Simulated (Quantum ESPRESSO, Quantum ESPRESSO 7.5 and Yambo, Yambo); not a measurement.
**InSe (GaSe-type monolayer): G0W0 with Yambo, start to end**

Wanted: ground state, empty states, screening and self-energy for InSe (GaSe-type monolayer).

Program: Quantum ESPRESSO 7.5 and Yambo 5.3.0. Level of theory: PBE and many-body steps on it, plane waves. Results are calculated unless marked as measured.

**The experiments to reproduce.**

- Gap 2.84 ± 0.05 eV: optical, A exciton (c-v at Gamma) from PL; photoluminescence; 300 K; monolayer (exfoliated monolayer) (“Indirect to direct gap crossover in two-dimensional InSe revealed by ARPES”, 2019, arxiv:1901.06943).

## (1) Starting point

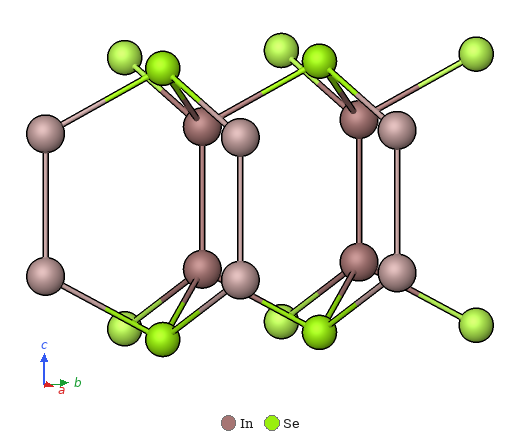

The starting structure, seen from the side, with the c axis up (indium brown, selenium green). 1×2×1 cells are drawn. Some periodic images of atoms are drawn too.

The cell holds 4 atoms: 2 In and 2 Se. Its edges and angles: a = 4.086 Å, b = 4.086 Å, c = 19.000 Å, α = 90.0°, β = 90.0°, γ = 120.0°. Vacuum lies along c.

The structure was relaxed with PBE. The runs that relaxed it are not among those shown.

## (2) Ground state

This step: Quantum ESPRESSO 7.5; DFT, PBE, plane waves, norm-conserving pseudopotentials.

The ground-state density comes first.

The input, pw.in:

```
&control
  calculation = 'scf'
  prefix = 'x'
  outdir = 'o'
  pseudo_dir = 'pseudo'
/
&system
  ibrav = 0
  nat = 4
  ntyp = 2
  ecutwfc = 104.0
  nbnd = 51
  force_symmorphic = .true.
/
&electrons
  conv_thr = 1e-10
  electron_maxstep = 80
  mixing_beta = 0.5
/
ATOMIC_SPECIES
  In 114.82 In.upf
  Se 78.971 Se.upf
CELL_PARAMETERS angstrom
  4.0864135030 0.0000000002 0.0000000000
  -2.0432067517 3.5389379039 0.0000000000
  0.0000000000 0.0000000000 19.0000000000
ATOMIC_POSITIONS crystal
  In 0.3333333333 0.6666666667 0.5743515702
  In 0.3333333333 0.6666666667 0.4256484298
  Se 0.6666666667 0.3333333333 0.6414181202
  Se 0.6666666667 0.3333333333 0.3585818798
K_POINTS automatic
  9 9 1 0 0 0
```

Started as:

```sh
$ OMP_NUM_THREADS=1 mpirun -n 4 pw.x -nk 4 -in pw.in > pw.out
```

The program printed:

```text
Program PWSCF v.7.5 starts

     This program is part of the open-source Quantum ESPRESSO suite
     for quantum simulation of materials; please cite
         "P. Giannozzi et al., J. Phys.:Condens. Matter 21 395502 (2009);
         "P. Giannozzi et al., J. Phys.:Condens. Matter 29 465901 (2017);
         "P. Giannozzi et al., J. Chem. Phys. 152 154105 (2020);
     in publications or presentations arising from this work. More details at
     Message from routine setup:
     using ibrav=0 with symmetry is DISCOURAGED, use correct ibrav instead

     G-vector sticks info

     bravais-lattice index     =            0
     lattice parameter (alat)  =       7.7222  a.u.
     unit-cell volume          =    1854.2379 (a.u.)^3
     number of atoms/cell      =            4
     number of atomic types    =            2
     number of electrons       =        90.00
     number of Kohn-Sham states=           51
     kinetic-energy cutoff     =     104.0000  Ry
     charge density cutoff     =     416.0000  Ry
     scf convergence threshold =      1.0E-10
     mixing beta               =       0.5000
     number of iterations used =            8  plain     mixing
     Exchange-correlation= PBE
                           (   1   4   3   4   0   0   0)

     celldm(1)=   7.722202  celldm(2)=   0.000000  celldm(3)=   0.000000
     celldm(4)=   0.000000  celldm(5)=   0.000000  celldm(6)=   0.000000

     crystal axes: (cart. coord. in units of alat)
               a(1) = (   1.000000   0.000000   0.000000 )
               a(2) = (  -0.500000   0.866025   0.000000 )
               a(3) = (   0.000000   0.000000   4.649554 )

     reciprocal axes: (cart. coord. in units 2 pi/alat)
               b(1) = (  1.000000  0.577350 -0.000000 )
               b(2) = ( -0.000000  1.154701  0.000000 )
               b(3) = (  0.000000 -0.000000  0.215074 )
     Pseudo is Norm-conserving + core correction, Zval = 21.0
     Generated using ONCVPSP code by D. R. Hamann
     Using radial grid of 1964 points,  6 beta functions with:
     Pseudo is Norm-conserving + core correction, Zval = 24.0
     Generated using ONCVPSP code by D. R. Hamann
     Using radial grid of 1214 points,  6 beta functions with:
     In               21.00   114.82000     In( 1.00)
     Se               24.00    78.97100     Se( 1.00)

     12 Sym. Ops. (no inversion) found

   Cartesian axes

     site n.     atom                  positions (alat units)
         1        In     tau(   1) = (  -0.0000000   0.5773503   2.6704786  )
         2        In     tau(   2) = (  -0.0000000   0.5773503   1.9790753  )
         3        Se     tau(   3) = (   0.5000000   0.2886751   2.9823081  )
         4        Se     tau(   4) = (   0.5000000   0.2886751   1.6672458  )

     number of k points=    12
                       cart. coord. in units 2pi/alat
        k(    1) = (   0.0000000   0.0000000   0.0000000), wk =   0.0246914
        k(    2) = (  -0.0000000   0.1283001   0.0000000), wk =   0.1481481
        k(    3) = (  -0.0000000   0.2566001   0.0000000), wk =   0.1481481
        k(    4) = (  -0.0000000   0.3849002   0.0000000), wk =   0.1481481
        k(    5) = (  -0.0000000   0.5132002   0.0000000), wk =   0.1481481
        k(    6) = (   0.1111111   0.1924501   0.0000000), wk =   0.1481481
        k(    7) = (   0.1111111   0.3207501   0.0000000), wk =   0.2962963
        k(    8) = (   0.1111111   0.4490502   0.0000000), wk =   0.2962963
        k(    9) = (   0.1111111   0.5773503   0.0000000), wk =   0.1481481
        k(   10) = (   0.2222222   0.3849002   0.0000000), wk =   0.1481481
        k(   11) = (   0.2222222   0.5132002   0.0000000), wk =   0.2962963
        k(   12) = (   0.3333333   0.5773503   0.0000000), wk =   0.0493827

     Dense  grid:   265655 G-vectors     FFT dimensions: (  54,  54, 240)

     Initial potential from superposition of free atoms

     starting charge      89.9921, renormalised to      90.0000
     Starting wfcs are   52 randomized atomic wfcs

     per-process dynamical memory:   255.3 Mb

     Self-consistent Calculation

     iteration #  1     ecut=   104.00 Ry     beta= 0.50

     Threshold (ethr) on eigenvalues was too large:
     Diagonalizing with lowered threshold

     total energy              =   -2150.93638838 Ry
     estimated scf accuracy    <       0.14795347 Ry

     iteration #  2     ecut=   104.00 Ry     beta= 0.50

     total energy              =   -2150.94886502 Ry
     estimated scf accuracy    <       0.15606675 Ry

     iteration #  3     ecut=   104.00 Ry     beta= 0.50

     total energy              =   -2150.98031422 Ry
     estimated scf accuracy    <       0.01340369 Ry

     iteration #  4     ecut=   104.00 Ry     beta= 0.50

     total energy              =   -2150.98188023 Ry
     estimated scf accuracy    <       0.00077659 Ry

     iteration #  5     ecut=   104.00 Ry     beta= 0.50

     total energy              =   -2150.98193753 Ry
     estimated scf accuracy    <       0.00005752 Ry

     iteration #  6     ecut=   104.00 Ry     beta= 0.50

     total energy              =   -2150.98194756 Ry
     estimated scf accuracy    <       0.00000215 Ry

     iteration #  7     ecut=   104.00 Ry     beta= 0.50

     total energy              =   -2150.98194792 Ry
     estimated scf accuracy    <       0.00000021 Ry

     iteration #  8     ecut=   104.00 Ry     beta= 0.50

     total energy              =   -2150.98194798 Ry
     estimated scf accuracy    <       0.00000003 Ry

     iteration #  9     ecut=   104.00 Ry     beta= 0.50

     total energy              =   -2150.98194799 Ry
     estimated scf accuracy    <          5.9E-10 Ry

     iteration # 10     ecut=   104.00 Ry     beta= 0.50

     total energy              =   -2150.98194799 Ry
     estimated scf accuracy    <          1.5E-10 Ry

     iteration # 11     ecut=   104.00 Ry     beta= 0.50

     End of self-consistent calculation

          k = 0.0000 0.0000 0.0000 ( 33249 PWs)   bands (ev):

  -206.9629-206.9629-146.4546-146.4546-146.4546-146.4546-146.4105-146.4105
  -114.6401-114.6389 -73.1248 -73.1248 -73.1233 -73.1233 -73.0993 -73.0793
   -46.6363 -46.6363 -46.6363 -46.6363 -46.5932 -46.5932 -46.5932 -46.5932
   -46.5782 -46.5782 -13.9529 -13.7801 -13.7801 -13.7034 -13.7034 -13.6967
   -13.6967 -13.5358 -13.5358 -13.5017 -12.3650 -12.2465  -5.1565  -2.9102
    -0.4892  -0.4892  -0.4170  -0.4170   0.0361   1.5007   2.7161   4.9789
     4.9789   5.1769   5.5652

          k =-0.0000 0.1283 0.0000 ( 33293 PWs)   bands (ev):

  -206.9629-206.9629-146.4546-146.4546-146.4546-146.4546-146.4105-146.4105
  -114.6401-114.6389 -73.1248 -73.1248 -73.1233 -73.1233 -73.0993 -73.0793
   -46.6363 -46.6363 -46.6362 -46.6362 -46.5932 -46.5932 -46.5932 -46.5932
   -46.5782 -46.5782 -13.9523 -13.8137 -13.7786 -13.7423 -13.6995 -13.6960
   -13.6913 -13.5583 -13.5367 -13.4691 -12.2547 -12.1419  -5.1057  -2.9704
    -1.1123  -0.9905  -0.6299  -0.5416   0.0998   2.0601   3.2814   4.3959
     5.0971   5.3414   5.5179

          k =-0.0000 0.2566 0.0000 ( 33232 PWs)   bands (ev):

  -206.9629-206.9629-146.4546-146.4546-146.4546-146.4546-146.4105-146.4105
  -114.6401-114.6389 -73.1249 -73.1248 -73.1234 -73.1233 -73.0993 -73.0793
   -46.6363 -46.6363 -46.6362 -46.6362 -46.5932 -46.5932 -46.5932 -46.5932
   -46.5782 -46.5782 -13.9614 -13.8748 -13.8247 -13.7768 -13.7064 -13.6772
   -13.6755 -13.5756 -13.5389 -13.4311 -11.9728 -11.8736  -5.0298  -3.3537
    -2.0314  -1.5631  -0.9495  -0.8280   0.0553   2.6164   3.1066   4.6306
     4.9761   5.2699   5.7302

          k =-0.0000 0.3849 0.0000 ( 33208 PWs)   bands (ev):

     [... further k-points ...]

     highest occupied, lowest unoccupied level (ev):     0.0998    1.5007

!    total energy              =   -2150.98194799 Ry
     estimated scf accuracy    <          4.5E-11 Ry

     The total energy is the sum of the following terms:
     one-electron contribution =   -6038.73016015 Ry
     hartree contribution      =    2942.08705991 Ry
     xc contribution           =    -227.59354108 Ry
     ewald contribution        =    1173.25469333 Ry

     convergence has been achieved in  11 iterations

     XML data file, charge density, pseudopotentials, collected wavefunctions

=------------------------------------------------------------------------------=
   JOB DONE.
=------------------------------------------------------------------------------=
```

The job ended after 2 min (4 MPI ranks of Intel Xeon 6975P-C (Granite Rapids), shared host; peak memory 1.7 GiB).

This step gave:

| Item | Value |
| --- | --- |
| total energy | -29265.6003 eV |
| gap | 1.401 eV |
| k of the valence top | 0, 0.1111, 0 |
| k of the conduction bottom | 0, 0, 0 |
| least direct gap | 1.465 eV |

The gap is indirect, with the least direct gap 0.06 eV higher.

## (3) Bands along the symmetry lines

Levels along a band path, at the cheap level, show where the edges lie and whether the meshes to come will hold them.

The input, pw.in:

```
&control
  calculation = 'bands'
  prefix = 'x'
  outdir = 'o'
  pseudo_dir = 'pseudo'
/
&system
  ibrav = 0
  nat = 4
  ntyp = 2
  ecutwfc = 104.0
  nbnd = 51
  force_symmorphic = .true.
/
&electrons
  conv_thr = 1e-9
  electron_maxstep = 80
  diago_full_acc = .true.
  diago_thr_init = 5e-6
/
ATOMIC_SPECIES
  In 114.82 In.upf
  Se 78.971 Se.upf
CELL_PARAMETERS angstrom
  4.0864135030 0.0000000002 0.0000000000
  -2.0432067517 3.5389379039 0.0000000000
  0.0000000000 0.0000000000 19.0000000000
ATOMIC_POSITIONS crystal
  In 0.3333333333 0.6666666667 0.5743515702
  In 0.3333333333 0.6666666667 0.4256484298
  Se 0.6666666667 0.3333333333 0.6414181202
  Se 0.6666666667 0.3333333333 0.3585818798
K_POINTS crystal
  25
  0.00000000 0.00000000 0.00000000 1
  0.06250000 0.00000000 0.00000000 1
  0.12500000 0.00000000 0.00000000 1
  0.18750000 0.00000000 0.00000000 1
  0.25000000 0.00000000 0.00000000 1
  0.31250000 0.00000000 0.00000000 1
  0.37500000 0.00000000 0.00000000 1
  0.43750000 0.00000000 0.00000000 1
  0.50000000 0.00000000 0.00000000 1
  0.47916667 0.04166667 0.00000000 1
  0.45833333 0.08333333 0.00000000 1
  0.43750000 0.12500000 0.00000000 1
  0.41666666 0.16666666 0.00000000 1
  0.39583333 0.20833333 0.00000000 1
  0.37500000 0.25000000 0.00000000 1
  0.35416666 0.29166666 0.00000000 1
  0.33333333 0.33333333 0.00000000 1
  0.29166666 0.29166666 0.00000000 1
  0.25000000 0.25000000 0.00000000 1
  0.20833333 0.20833333 0.00000000 1
  0.16666666 0.16666666 0.00000000 1
  0.12500000 0.12500000 0.00000000 1
  0.08333333 0.08333333 0.00000000 1
  0.04166667 0.04166667 0.00000000 1
  0.00000000 0.00000000 0.00000000 1
```

The program printed:

```text
[banner, memory and clock lines left out]
Program PWSCF v.7.5 starts

     Atomic positions and unit cell read from directory:
     o/x.save/

     Message from routine setup:
     using ibrav=0 with symmetry is DISCOURAGED, use correct ibrav instead

     G-vector sticks info

     bravais-lattice index     =            0
     lattice parameter (alat)  =       7.7222  a.u.
     unit-cell volume          =    1854.2379 (a.u.)^3
     number of atoms/cell      =            4
     number of atomic types    =            2
     number of electrons       =        90.00
     number of Kohn-Sham states=           51
     kinetic-energy cutoff     =     104.0000  Ry
     charge density cutoff     =     416.0000  Ry
     Exchange-correlation= PBE
                           (   1   4   3   4   0   0   0)

     celldm(1)=   7.722202  celldm(2)=   0.000000  celldm(3)=   0.000000
     celldm(4)=   0.000000  celldm(5)=   0.000000  celldm(6)=   0.000000

     crystal axes: (cart. coord. in units of alat)
               a(1) = (   1.000000   0.000000   0.000000 )
               a(2) = (  -0.500000   0.866025   0.000000 )
               a(3) = (   0.000000   0.000000   4.649554 )

     reciprocal axes: (cart. coord. in units 2 pi/alat)
               b(1) = (  1.000000  0.577350 -0.000000 )
               b(2) = ( -0.000000  1.154701  0.000000 )
               b(3) = (  0.000000 -0.000000  0.215074 )
     Pseudo is Norm-conserving + core correction, Zval = 21.0
     Generated using ONCVPSP code by D. R. Hamann
     Using radial grid of 1964 points,  6 beta functions with:
     Pseudo is Norm-conserving + core correction, Zval = 24.0
     Generated using ONCVPSP code by D. R. Hamann
     Using radial grid of 1214 points,  6 beta functions with:
     In               21.00   114.82000     In( 1.00)
     Se               24.00    78.97100     Se( 1.00)

     12 Sym. Ops. (no inversion) found

   Cartesian axes

     site n.     atom                  positions (alat units)
         1        In     tau(   1) = (  -0.0000000   0.5773503   2.6704786  )
         2        In     tau(   2) = (  -0.0000000   0.5773503   1.9790753  )
         3        Se     tau(   3) = (   0.5000000   0.2886751   2.9823081  )
         4        Se     tau(   4) = (   0.5000000   0.2886751   1.6672458  )

     number of k points=    25
                       cart. coord. in units 2pi/alat
        k(    1) = (   0.0000000   0.0000000   0.0000000), wk =   0.0800000
        k(    2) = (   0.0625000   0.0360844   0.0000000), wk =   0.0800000
        k(    3) = (   0.1250000   0.0721688   0.0000000), wk =   0.0800000
[...]
[... 13 further rows ...]
        k(   24) = (   0.0416667   0.0721688   0.0000000), wk =   0.0800000
        k(   25) = (   0.0000000   0.0000000   0.0000000), wk =   0.0800000

     Dense  grid:   265655 G-vectors     FFT dimensions: (  54,  54, 240)

     The potential is recalculated from file :
     o/x.save/charge-density

     Starting wfcs are   52 randomized atomic wfcs

     Band Structure Calculation

     End of band structure calculation

          k = 0.0000 0.0000 0.0000 ( 33249 PWs)   bands (ev):

  -206.9629-206.9629-146.4546-146.4546-146.4546-146.4546-146.4105-146.4105
  -114.6401-114.6388 -73.1248 -73.1248 -73.1232 -73.1232 -73.0993 -73.0792
   -46.6363 -46.6363 -46.6363 -46.6363 -46.5932 -46.5932 -46.5932 -46.5932
   -46.5782 -46.5782 -13.9528 -13.7800 -13.7800 -13.7034 -13.7034 -13.6966
   -13.6966 -13.5358 -13.5358 -13.5016 -12.3650 -12.2465  -5.1564  -2.9101
[...]
4.9790   5.1768   5.5651

          k = 0.0625 0.0361 0.0000 ( 33295 PWs)   bands (ev):

  -206.9629-206.9629-146.4546-146.4546-146.4546-146.4546-146.4105-146.4105
  -114.6401-114.6388 -73.1248 -73.1248 -73.1233 -73.1233 -73.0993 -73.0792
[...]
5.0208   5.2422   5.5782

          k = 0.1250 0.0722 0.0000 ( 33277 PWs)   bands (ev):

  -206.9629-206.9629-146.4546-146.4546-146.4546-146.4546-146.4105-146.4105
  -114.6401-114.6388 -73.1248 -73.1248 -73.1233 -73.1233 -73.0993 -73.0792
[...]
5.1222   5.3775   5.4658

[...]
k = 0.0417 0.0722 0.0000 ( 33297 PWs)   bands (ev):

  -206.9629-206.9629-146.4546-146.4546-146.4546-146.4546-146.4105-146.4105
  -114.6401-114.6388 -73.1248 -73.1248 -73.1233 -73.1233 -73.0993 -73.0792
[...]
5.0332   5.2594   5.5784

          k = 0.0000 0.0000 0.0000 ( 33249 PWs)   bands (ev):

  -206.9629-206.9629-146.4546-146.4546-146.4546-146.4546-146.4105-146.4105
  -114.6401-114.6388 -73.1248 -73.1248 -73.1232 -73.1232 -73.0993 -73.0792
[...]
-13.6966 -13.5358 -13.5358 -13.5016 -12.3650 -12.2465  -5.1564  -2.9101
    -0.4892  -0.4892  -0.4170  -0.4170   0.0362   1.5007   2.7161   4.9789
     4.9790   5.1768   5.5651

     XML data file, pseudopotentials, collected wavefunctions
```

It took 61 s on 4 MPI ranks; peak memory 1.3 GiB; 3.6 min of CPU time.

Numbers from this step:

```
gap                        : 1.393 eV
k of the valence top       : 0.0833, 0.0833, 0
k of the conduction bottom : 0, 0, 0
least direct gap           : 1.465 eV
```

The gap is 1.393 eV, −0.008 eV from the run before at this level.

Electronic bands along the path, in eV, zero at the top of the highest filled band:

```
point  band 42  band 43  band 44  band 45  band 46  band 47  band 48  band 49
    Γ    -0.60    -0.52    -0.52    -0.07     1.39     2.61     4.87     4.87
    M    -1.59    -1.54    -1.42    -0.92     2.16     2.27     4.16     4.45
    K    -2.74    -1.72    -1.28    -1.08     2.59     2.94     4.01     5.05
    Γ    -0.60    -0.52    -0.52    -0.07     1.39     2.61     4.87     4.87
```

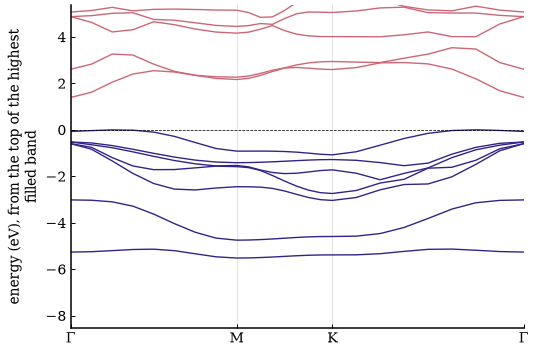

Electronic bands along the path; lines of filled and empty bands in two colours.

(Continued in part 2 of 3.)

[Paths, hosts, dates, memory and timing lines, banners, echoed tables and standing remarks are left out of the program output.]

[Logs are printed without paths, hosts, clocks, repeated set-up lines and the standing remarks that a program may print on its own settings, such as how far it seeks lower states.]

[Runs of the session that timed out or met a known fault of the program may be left out.]

[Hosts, paths, dates, database ids (printed as entryN), source tags and the programs' standing remarks are cut or masked in the printed files.]
